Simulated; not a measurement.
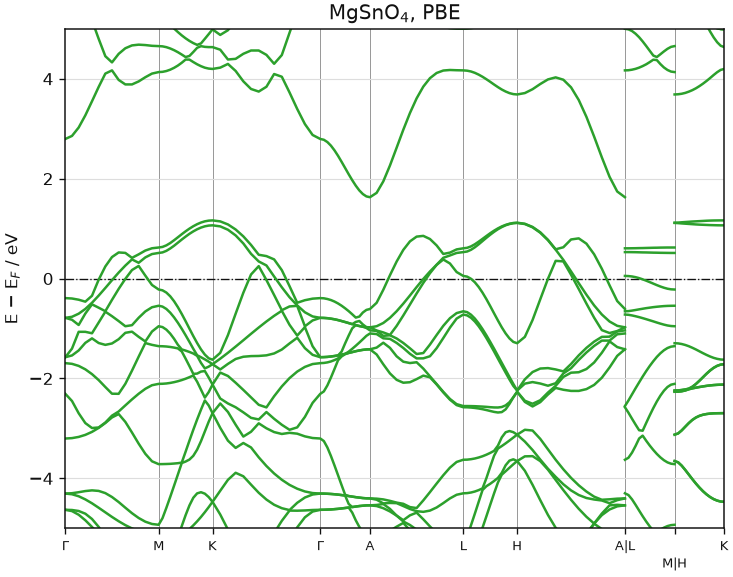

Band structure. Energies are counted from the Fermi level.

> What lattice type does the k path imply?

A hexagonal (primitive) lattice: the path Γ–M–K–Γ–A–L–H–A|L–M|H–K runs through the special points of its Brillouin zone.

System: MgSnO4, space group P6/mmm (No. 191), 6 atoms in the cell; a = 3.63 Å, b = 3.63 Å, c = 5.90 Å, α = 90.00°, β = 90.00°, γ = 120.00°.

DFT PBE, scalar-relativistic, plane waves, PAW, no spin polarisation, 12×12×6 k mesh, 420 eV cutoff, Gaussian smearing of 0.1 eV.

> Metal, semiconductor or insulator?

A metal: 3 bands cross the Fermi level along this path.

> Which levels at Γ lie nearest to the Fermi level?

At Γ the nearest levels lie 0.39 eV below and 2.79 eV above the Fermi level.

The structure is an invented one, so it need not be a known or stable phase.

The PBE single point behind this (6 atoms in its input) took 2.5 min of wall time on one thread of Intel Xeon at 2.5 GHz (Skylake/Cascade Lake), with a peak memory of 0.52 GiB. The host was shared with other jobs. The program was a development build.
